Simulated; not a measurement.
# GaH₂+ (triplet): PBE, BLYP, r2SCAN, B97M-V, PBE0, B3LYP over vertical spin and charge gaps, def2-QZVPP

How well do these functionals follow the top wave-function level for GaH₂+ (triplet) over vertical spin and charge gaps?

Program: an electronic-structure code, Gaussian basis. Level of theory: def2-QZVPP, all electrons in the functionals. These are calculated values, not measurements.

To be run: PBE, BLYP, r2SCAN, B97M-V, PBE0, B3LYP, at charge 1, triplet; charge 0, doublet; charge 0, quartet; charge 1, singlet; charge 1, quintet.

10 further runs of the same task are left out: 10 set aside as unsound or not needed.

## Step 1: What is computed

The geometry is a PBE0/def2-TZVP stationary point (not a proven minimum). No spin-orbit coupling is included. The filled d shell of Ga may be among the frozen orbitals whatever the setting's name suggests; the logs give the count.

3 atoms, charge 1, spin multiplicity 3.

Atoms are counted from 1 here; the program's logs count them from 0.

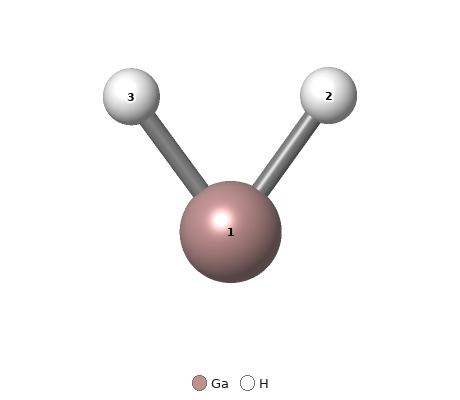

The geometry (gallium pink, hydrogen white); atoms are numbered from 1 in the order of the file.

Geometry (Å):

```xyz
3

Ga    0.00000    0.00000   -0.04022
H     0.00000    1.03825    1.39101
H     0.00000   -1.03825    1.39101
```

No dispersion term is added; B97M-V holds VV10 nonlocal correlation. B3LYP takes the VWN-RPA correlation.

The geometry shown and the zero of energy belong to the point charge 1, triplet. The yardstick, RCCSD(T), and other wave-function levels (R restricted, U unrestricted, valence and pair active spaces) come from earlier runs.

## Step 2: PBE, charge 1, triplet

Contents of in.yaml:

```yaml
crystal:
  periodic: [false, false, false]
  atoms:
    - {symbol: Ga, position_ang: [0.000000, 0.000000, -0.040218]}
    - {symbol: H, position_ang: [0.000000, 1.038252, 1.391008]}
    - {symbol: H, position_ang: [0.000000, -1.038252, 1.391008]}
basis:
  gaussian: {orbitals: "def2-QZVPP.json"}
total_charge: 1
magnetization: {spin_polarized: true, initial_magnetization: 2}
hamiltonian: {xc: {name: PBE}}
output: {orbitals: {seedname: orbitals}}
```

Command:

```sh
> dft run in.yaml --threads 1 --pin off --events-out ev --progress --plain --max-ram 2393MiB
```

The program printed:

```text
Functional definition: PBE
  name "PBE"
  cite "Perdew, Burke & Ernzerhof, Phys. Rev. Lett. 77, 3865 (1996) doi:10.1103/PhysRevLett.77.3865"
  parent pbe
  parameter kappa = 0.804
  parameter beta = 0.06672455060314922
  exchange = pbe_x(kappa = kappa, mu = beta*pi^2/3)
  correlation = pbe_c(beta = beta)
641 factors; their error is unknown
mean field evaluation 1: about -52390.9385 eV, gradient 1.7e1 eV
mean field evaluation 2: about -52390.2764 eV, gradient 2.5e1 eV
mean field evaluation 4: about -52392.0494 eV, gradient 1.1e0 eV
mean field evaluation 8: about -52392.0495 eV, gradient 1.5e-2 eV
mean field -52392.04948245 eV, -1925.3723058735 hartree, gradient 8.7e-6 eV, S^2 2.008838; 0 other end points of the search recorded, 0 dependent functions left out
reference -52392.04952716 eV, -1925.3723075165 hartree; 17, 15 occupied and 132, 134 virtual orbitals, 641 factors
Total energy: -52392.04952716 eV, -1925.3723075165 hartree
```

It took 2.1 s on 1 thread of Arm Neoverse V2, shared host.

From the report: ⟨S²⟩ of the determinant 2.009 (pure triplet: 2.00).

## Step 3: PBE, charge 0, doublet

Edit in.yaml of step 2 so:

```diff
@@ -8,4 +8,3 @@
   gaussian: {orbitals: "def2-QZVPP.json"}
-total_charge: 1
-magnetization: {spin_polarized: true, initial_magnetization: 2}
+magnetization: {spin_polarized: true, initial_magnetization: 1}
 hamiltonian: {xc: {name: PBE}}
```

Same command.

The program printed (excerpt; [...] marks lines left out):

```text
Functional definition: PBE
  name "PBE"
  cite "Perdew, Burke & Ernzerhof, Phys. Rev. Lett. 77, 3865 (1996) doi:10.1103/PhysRevLett.77.3865"
  parent pbe
[...]
641 factors; their error is unknown
[...]
mean field -52400.78633066 eV, -1925.6933791231 hartree, gradient 2.2e-5 eV, S^2 0.753880; 4 other end points of the search recorded, 0 dependent functions left out
reference -52400.78637079 eV, -1925.6933805977 hartree; 17, 16 occupied and 132, 133 virtual orbitals, 641 factors
Total energy: -52400.78637079 eV, -1925.6933805977 hartree
```

It took 4.9 s on 1 thread of Arm Neoverse V2, shared host.

From the report: ⟨S²⟩ of the determinant 0.754 (pure doublet: 0.75).

From charge 1, triplet: -8.737 eV.

## Step 4: PBE, charge 0, quartet

Edit in.yaml of step 3 so:

```diff
@@ -8,3 +8,3 @@
   gaussian: {orbitals: "def2-QZVPP.json"}
-magnetization: {spin_polarized: true, initial_magnetization: 1}
+magnetization: {spin_polarized: true, initial_magnetization: 3}
 hamiltonian: {xc: {name: PBE}}
```

Launched as before.

The program printed (excerpt; [...] marks lines left out):

```text
Functional definition: PBE
  name "PBE"
  cite "Perdew, Burke & Ernzerhof, Phys. Rev. Lett. 77, 3865 (1996) doi:10.1103/PhysRevLett.77.3865"
  parent pbe
[...]
641 factors; their error is unknown
[...]
mean field -52398.45168369 eV, -1925.6075824295 hartree, gradient 1.3e-5 eV, S^2 3.755736; 0 other end points of the search recorded, 0 dependent functions left out
reference -52398.45172886 eV, -1925.6075840894 hartree; 18, 15 occupied and 131, 134 virtual orbitals, 641 factors
Total energy: -52398.45172886 eV, -1925.6075840894 hartree
```

Wall time 2 s (1 thread of Arm Neoverse V2, shared host).

From the report: ⟨S²⟩ of the determinant 3.756 (pure quartet: 3.75).

From charge 1, triplet: -6.402 eV.

## Step 5: PBE, charge 1, singlet

Edit in.yaml of step 4 so:

```diff
@@ -8,3 +8,4 @@
   gaussian: {orbitals: "def2-QZVPP.json"}
-magnetization: {spin_polarized: true, initial_magnetization: 3}
+total_charge: 1
+magnetization: {spin_polarized: true, initial_magnetization: 0}
 hamiltonian: {xc: {name: PBE}}
```

Same command.

The program printed (excerpt; [...] marks lines left out):

```text
Functional definition: PBE
  name "PBE"
  cite "Perdew, Burke & Ernzerhof, Phys. Rev. Lett. 77, 3865 (1996) doi:10.1103/PhysRevLett.77.3865"
  parent pbe
[...]
641 factors; their error is unknown
[...]
mean field -52391.93261053 eV, -1925.3680109095 hartree, gradient 1.5e-5 eV, S^2 0.917543; 12 other end points of the search recorded, 0 dependent functions left out
reference -52391.93265249 eV, -1925.3680124514 hartree; 16, 16 occupied and 133, 133 virtual orbitals, 641 factors
Total energy: -52391.93265249 eV, -1925.3680124514 hartree
```

Wall time 15 s (1 thread of Arm Neoverse V2, shared host); peak memory 0.25 GiB.

From the report: ⟨S²⟩ of the determinant 0.918 (pure singlet: 0.00). The determinant is far from a pure spin state, so its energy mixes those of several spin states (harmless only where they are near-degenerate, as at dissociation).

From charge 1, triplet: +0.117 eV.

## Step 6: PBE, charge 1, quintet

Edit in.yaml of step 5 so:

```diff
@@ -9,3 +9,3 @@
 total_charge: 1
-magnetization: {spin_polarized: true, initial_magnetization: 0}
+magnetization: {spin_polarized: true, initial_magnetization: 4}
 hamiltonian: {xc: {name: PBE}}
```

The command is unchanged.

The program printed (excerpt; [...] marks lines left out):

```text
Functional definition: PBE
  name "PBE"
  cite "Perdew, Burke & Ernzerhof, Phys. Rev. Lett. 77, 3865 (1996) doi:10.1103/PhysRevLett.77.3865"
  parent pbe
[...]
641 factors; their error is unknown
[...]
mean field -52384.85144141 eV, -1925.1077827441 hartree, gradient 2.1e-5 eV, S^2 6.001615; 0 other end points of the search recorded, 0 dependent functions left out
reference -52384.85149355 eV, -1925.1077846603 hartree; 18, 14 occupied and 131, 135 virtual orbitals, 641 factors
Total energy: -52384.85149355 eV, -1925.1077846603 hartree
```

Wall time 2 s (1 thread of Arm Neoverse V2, shared host).

From the report: ⟨S²⟩ of the determinant 6.002 (pure quintet: 6.00).

From charge 1, triplet: +7.198 eV.

## Step 7: BLYP, charge 1, triplet

Edit in.yaml of step 6 so:

```diff
@@ -9,4 +9,3 @@
 total_charge: 1
-magnetization: {spin_polarized: true, initial_magnetization: 4}
-hamiltonian: {xc: {name: PBE}}
-output: {orbitals: {seedname: orbitals}}
+magnetization: {spin_polarized: true, initial_magnetization: 2}
+hamiltonian: {xc: {name: BLYP}}
```

Launched as before.

The program printed (excerpt; [...] marks lines left out):

```text
Functional definition: BLYP
  name "BLYP"
  cite "Becke, Phys. Rev. A 38, 3098 (1988) doi:10.1103/PhysRevA.38.3098"
  cite "Lee, Yang & Parr, Phys. Rev. B 37, 785 (1988) doi:10.1103/PhysRevB.37.785"
[...]
641 factors; their error is unknown
[...]
mean field -52402.14634361 eV, -1925.7433586770 hartree, gradient 4.8e-5 eV, S^2 2.007447; 0 other end points of the search recorded, 0 dependent functions left out
reference -52402.14661837 eV, -1925.7433687743 hartree; 17, 15 occupied and 132, 134 virtual orbitals, 641 factors
Total energy: -52402.14661837 eV, -1925.7433687743 hartree
```

It took 2.2 s on 1 thread of Arm Neoverse V2, shared host.

From the report: ⟨S²⟩ of the determinant 2.007 (pure triplet: 2.00).

## Step 8: BLYP, charge 0, doublet

Edit in.yaml of step 7 so:

```diff
@@ -8,4 +8,3 @@
   gaussian: {orbitals: "def2-QZVPP.json"}
-total_charge: 1
-magnetization: {spin_polarized: true, initial_magnetization: 2}
+magnetization: {spin_polarized: true, initial_magnetization: 1}
 hamiltonian: {xc: {name: BLYP}}
```

Launched as before.

The program printed (excerpt; [...] marks lines left out):

```text
Functional definition: BLYP
  name "BLYP"
  cite "Becke, Phys. Rev. A 38, 3098 (1988) doi:10.1103/PhysRevA.38.3098"
  cite "Lee, Yang & Parr, Phys. Rev. B 37, 785 (1988) doi:10.1103/PhysRevB.37.785"
[...]
641 factors; their error is unknown
[...]
mean field -52410.84030482 eV, -1926.0628558586 hartree, gradient 3.3e-5 eV, S^2 0.755100; 4 other end points of the search recorded, 0 dependent functions left out
reference -52410.84057433 eV, -1926.0628657631 hartree; 17, 16 occupied and 132, 133 virtual orbitals, 641 factors
Total energy: -52410.84057433 eV, -1926.0628657631 hartree
```

Run time: 5.5 s. Hardware: 1 thread of Arm Neoverse V2, shared host.

From the report: ⟨S²⟩ of the determinant 0.755 (pure doublet: 0.75).

From charge 1, triplet: -8.694 eV.

## Step 9: BLYP, charge 0, quartet

Edit in.yaml of step 8 so:

```diff
@@ -8,3 +8,3 @@
   gaussian: {orbitals: "def2-QZVPP.json"}
-magnetization: {spin_polarized: true, initial_magnetization: 1}
+magnetization: {spin_polarized: true, initial_magnetization: 3}
 hamiltonian: {xc: {name: BLYP}}
```

Launched as before.

The program printed (excerpt; [...] marks lines left out):

```text
Functional definition: BLYP
  name "BLYP"
  cite "Becke, Phys. Rev. A 38, 3098 (1988) doi:10.1103/PhysRevA.38.3098"
  cite "Lee, Yang & Parr, Phys. Rev. B 37, 785 (1988) doi:10.1103/PhysRevB.37.785"
[...]
641 factors; their error is unknown
[...]
mean field -52408.32264093 eV, -1925.9703334172 hartree, gradient 6.8e-5 eV, S^2 3.755290; 0 other end points of the search recorded, 0 dependent functions left out
reference -52408.32290808 eV, -1925.9703432346 hartree; 18, 15 occupied and 131, 134 virtual orbitals, 641 factors
Total energy: -52408.32290808 eV, -1925.9703432346 hartree
```

Run time: 1.9 s. Hardware: 1 thread of Arm Neoverse V2, shared host.

From the report: ⟨S²⟩ of the determinant 3.755 (pure quartet: 3.75).

From charge 1, triplet: -6.176 eV.

## Step 10: BLYP, charge 1, singlet

Edit in.yaml of step 9 so:

```diff
@@ -8,3 +8,4 @@
   gaussian: {orbitals: "def2-QZVPP.json"}
-magnetization: {spin_polarized: true, initial_magnetization: 3}
+total_charge: 1
+magnetization: {spin_polarized: true, initial_magnetization: 0}
 hamiltonian: {xc: {name: BLYP}}
```

The command is unchanged.

The program printed (excerpt; [...] marks lines left out):

```text
Functional definition: BLYP
  name "BLYP"
  cite "Becke, Phys. Rev. A 38, 3098 (1988) doi:10.1103/PhysRevA.38.3098"
  cite "Lee, Yang & Parr, Phys. Rev. B 37, 785 (1988) doi:10.1103/PhysRevB.37.785"
[...]
641 factors; their error is unknown
[...]
mean field -52402.08168702 eV, -1925.7409825911 hartree, gradient 1.5e-5 eV, S^2 0.915816; 12 other end points of the search recorded, 0 dependent functions left out
reference -52402.08196008 eV, -1925.7409926261 hartree; 16, 16 occupied and 133, 133 virtual orbitals, 641 factors
Total energy: -52402.08196008 eV, -1925.7409926261 hartree
```

Wall time 16 s (1 thread of Arm Neoverse V2, shared host); peak memory 0.25 GiB.

From the report: ⟨S²⟩ of the determinant 0.916 (pure singlet: 0.00). The determinant is far from a pure spin state, so its energy mixes those of several spin states (harmless only where they are near-degenerate, as at dissociation).

From charge 1, triplet: +0.065 eV.

## Step 11: BLYP, charge 1, quintet

Edit in.yaml of step 10 so:

```diff
@@ -9,3 +9,3 @@
 total_charge: 1
-magnetization: {spin_polarized: true, initial_magnetization: 0}
+magnetization: {spin_polarized: true, initial_magnetization: 4}
 hamiltonian: {xc: {name: BLYP}}
```

Same command.

The program printed (excerpt; [...] marks lines left out):

```text
Functional definition: BLYP
  name "BLYP"
  cite "Becke, Phys. Rev. A 38, 3098 (1988) doi:10.1103/PhysRevA.38.3098"
  cite "Lee, Yang & Parr, Phys. Rev. B 37, 785 (1988) doi:10.1103/PhysRevB.37.785"
[...]
641 factors; their error is unknown
[...]
mean field -52394.46776942 eV, -1925.4611762802 hartree, gradient 4.2e-5 eV, S^2 6.000987; 0 other end points of the search recorded, 0 dependent functions left out
reference -52394.46806507 eV, -1925.4611871453 hartree; 18, 14 occupied and 131, 135 virtual orbitals, 641 factors
Total energy: -52394.46806507 eV, -1925.4611871453 hartree
```

Run time: 2.1 s. Hardware: 1 thread of Arm Neoverse V2, shared host.

From the report: ⟨S²⟩ of the determinant 6.001 (pure quintet: 6.00).

From charge 1, triplet: +7.679 eV.

## Step 12: r2SCAN, charge 1, triplet

Edit in.yaml of step 11 so:

```diff
@@ -9,3 +9,3 @@
 total_charge: 1
-magnetization: {spin_polarized: true, initial_magnetization: 4}
-hamiltonian: {xc: {name: BLYP}}
+magnetization: {spin_polarized: true, initial_magnetization: 2}
+hamiltonian: {xc: {name: r2SCAN}}
```

The command is unchanged.

The program printed (excerpt; [...] marks lines left out):

```text
Functional definition: r2SCAN
  name "r2SCAN"
  cite "Furness, Kaplan, Ning, Perdew & Sun, J. Phys. Chem. Lett. 11, 8208 (2020) doi:10.1021/acs.jpclett.0c02405"
  cite "Furness, Kaplan, Ning, Perdew & Sun, J. Phys. Chem. Lett. 11, 9248 (2020) doi:10.1021/acs.jpclett.0c03077"
  parent r2scan
[...]
641 factors; their error is unknown
[...]
mean field -52399.71820679 eV, -1925.6541262947 hartree, gradient 1.4e-5 eV, S^2 2.020514; 0 other end points of the search recorded, 0 dependent functions left out
reference -52399.71822152 eV, -1925.6541268362 hartree; 17, 15 occupied and 132, 134 virtual orbitals, 641 factors
Total energy: -52399.71822152 eV, -1925.6541268362 hartree
```

It took 4.3 s on 1 thread of Arm Neoverse V2, shared host.

From the report: ⟨S²⟩ of the determinant 2.021 (pure triplet: 2.00).

## Step 13: r2SCAN, charge 0, doublet

Edit in.yaml of step 12 so:

```diff
@@ -8,4 +8,3 @@
   gaussian: {orbitals: "def2-QZVPP.json"}
-total_charge: 1
-magnetization: {spin_polarized: true, initial_magnetization: 2}
+magnetization: {spin_polarized: true, initial_magnetization: 1}
 hamiltonian: {xc: {name: r2SCAN}}
```

Launched as before.

The program printed (excerpt; [...] marks lines left out):

```text
Functional definition: r2SCAN
  name "r2SCAN"
  cite "Furness, Kaplan, Ning, Perdew & Sun, J. Phys. Chem. Lett. 11, 8208 (2020) doi:10.1021/acs.jpclett.0c02405"
  cite "Furness, Kaplan, Ning, Perdew & Sun, J. Phys. Chem. Lett. 11, 9248 (2020) doi:10.1021/acs.jpclett.0c03077"
  parent r2scan
[...]
641 factors; their error is unknown
[...]
mean field -52408.36528344 eV, -1925.9719005007 hartree, gradient 2.4e-5 eV, S^2 0.760345; 4 other end points of the search recorded, 0 dependent functions left out
reference -52408.36530244 eV, -1925.9719011987 hartree; 17, 16 occupied and 132, 133 virtual orbitals, 641 factors
Total energy: -52408.36530244 eV, -1925.9719011987 hartree
```

It took 12 s on 1 thread of Arm Neoverse V2, shared host; peak memory 0.25 GiB.

From the report: ⟨S²⟩ of the determinant 0.760 (pure doublet: 0.75).

From charge 1, triplet: -8.647 eV.

## Step 14: r2SCAN, charge 0, quartet

Edit in.yaml of step 13 so:

```diff
@@ -8,3 +8,3 @@
   gaussian: {orbitals: "def2-QZVPP.json"}
-magnetization: {spin_polarized: true, initial_magnetization: 1}
+magnetization: {spin_polarized: true, initial_magnetization: 3}
 hamiltonian: {xc: {name: r2SCAN}}
```

The command is unchanged.

The program printed (excerpt; [...] marks lines left out):

```text
Functional definition: r2SCAN
  name "r2SCAN"
  cite "Furness, Kaplan, Ning, Perdew & Sun, J. Phys. Chem. Lett. 11, 8208 (2020) doi:10.1021/acs.jpclett.0c02405"
  cite "Furness, Kaplan, Ning, Perdew & Sun, J. Phys. Chem. Lett. 11, 9248 (2020) doi:10.1021/acs.jpclett.0c03077"
  parent r2scan
[...]
641 factors; their error is unknown
[...]
mean field -52406.23515364 eV, -1925.8936196744 hartree, gradient 1.6e-5 eV, S^2 3.763246; 0 other end points of the search recorded, 0 dependent functions left out
reference -52406.23517364 eV, -1925.8936204094 hartree; 18, 15 occupied and 131, 134 virtual orbitals, 641 factors
Total energy: -52406.23517364 eV, -1925.8936204094 hartree
```

Run time: 4.2 s. Hardware: 1 thread of Arm Neoverse V2, shared host.

From the report: ⟨S²⟩ of the determinant 3.763 (pure quartet: 3.75).

From charge 1, triplet: -6.517 eV.

## Step 15: r2SCAN, charge 1, singlet

Edit in.yaml of step 14 so:

```diff
@@ -8,3 +8,4 @@
   gaussian: {orbitals: "def2-QZVPP.json"}
-magnetization: {spin_polarized: true, initial_magnetization: 3}
+total_charge: 1
+magnetization: {spin_polarized: true, initial_magnetization: 0}
 hamiltonian: {xc: {name: r2SCAN}}
```

The command is unchanged.

The program printed (excerpt; [...] marks lines left out):

```text
Functional definition: r2SCAN
  name "r2SCAN"
  cite "Furness, Kaplan, Ning, Perdew & Sun, J. Phys. Chem. Lett. 11, 8208 (2020) doi:10.1021/acs.jpclett.0c02405"
  cite "Furness, Kaplan, Ning, Perdew & Sun, J. Phys. Chem. Lett. 11, 9248 (2020) doi:10.1021/acs.jpclett.0c03077"
  parent r2scan
[...]
641 factors; their error is unknown
[...]
mean field -52399.53617666 eV, -1925.6474368109 hartree, gradient 8.9e-6 eV, S^2 0.964585; 10 other end points of the search recorded, 0 dependent functions left out
reference -52399.53619133 eV, -1925.6474373500 hartree; 16, 16 occupied and 133, 133 virtual orbitals, 641 factors
Total energy: -52399.53619133 eV, -1925.6474373500 hartree
```

Run time: 26 s. Hardware: 1 thread of Arm Neoverse V2, shared host; peak memory 0.27 GiB.

From the report: ⟨S²⟩ of the determinant 0.965 (pure singlet: 0.00). The determinant is far from a pure spin state, so its energy mixes those of several spin states (harmless only where they are near-degenerate, as at dissociation).

From charge 1, triplet: +0.182 eV.

## Step 16: r2SCAN, charge 1, quintet

Edit in.yaml of step 15 so:

```diff
@@ -9,3 +9,3 @@
 total_charge: 1
-magnetization: {spin_polarized: true, initial_magnetization: 0}
+magnetization: {spin_polarized: true, initial_magnetization: 4}
 hamiltonian: {xc: {name: r2SCAN}}
```

The command is unchanged.

The program printed (excerpt; [...] marks lines left out):

```text
Functional definition: r2SCAN
  name "r2SCAN"
  cite "Furness, Kaplan, Ning, Perdew & Sun, J. Phys. Chem. Lett. 11, 8208 (2020) doi:10.1021/acs.jpclett.0c02405"
  cite "Furness, Kaplan, Ning, Perdew & Sun, J. Phys. Chem. Lett. 11, 9248 (2020) doi:10.1021/acs.jpclett.0c03077"
  parent r2scan
[...]
641 factors; their error is unknown
[...]
mean field -52392.76637173 eV, -1925.3986510685 hartree, gradient 7.2e-5 eV, S^2 6.002930; 0 other end points of the search recorded, 0 dependent functions left out
reference -52392.76639183 eV, -1925.3986518070 hartree; 18, 14 occupied and 131, 135 virtual orbitals, 641 factors
Total energy: -52392.76639183 eV, -1925.3986518070 hartree
```

It took 4.2 s on 1 thread of Arm Neoverse V2, shared host.

From the report: ⟨S²⟩ of the determinant 6.003 (pure quintet: 6.00).

From charge 1, triplet: +6.952 eV.

## Step 17: B97M-V, charge 1, triplet

Edit in.yaml of step 16 so:

```diff
@@ -9,3 +9,3 @@
 total_charge: 1
-magnetization: {spin_polarized: true, initial_magnetization: 4}
-hamiltonian: {xc: {name: r2SCAN}}
+magnetization: {spin_polarized: true, initial_magnetization: 2}
+hamiltonian: {xc: {name: B97M-V}}
```

Launched as before.

The program printed (excerpt; [...] marks lines left out):

```text
Functional definition: B97M-V
  name "B97M-V"
  cite "Mardirossian & Head-Gordon, J. Chem. Phys. 142, 074111 (2015) doi:10.1063/1.4907719"
  cite "Becke, J. Chem. Phys. 107, 8554 (1997) doi:10.1063/1.475007"
  cite "Vydrov & Van Voorhis, J. Chem. Phys. 133, 244103 (2010) doi:10.1063/1.3521275"
  # Of w^i u^j: cxij and so on, Table III.
[...]
  gx(w, u) = cx00 + cx01*u + cx02*u^2 + (cx10 + cx11*u)*w
[...]
  gos(w, u) = cos00 + cos01*u + cos03*u^3 + cos10*w + cos32*w^3*u^2
[...]
      + integral(e_c_pw_mod_opposite_spin*gos(b97_w_opposite, b97_u_opposite)) + vv10(b, c)
641 factors; their error is unknown
[...]
mean field -52389.69853196 eV, -1925.2859100366 hartree, gradient 2.9e-5 eV, S^2 2.007670; 0 other end points of the search recorded, 0 dependent functions left out
reference -52389.69859426 eV, -1925.2859123259 hartree; 17, 15 occupied and 132, 134 virtual orbitals, 641 factors
Total energy: -52389.69859426 eV, -1925.2859123259 hartree
```

Wall time 11 s (1 thread of Arm Neoverse V2, shared host).

From the report: ⟨S²⟩ of the determinant 2.008 (pure triplet: 2.00).

(Continued in part 2 of 2.)
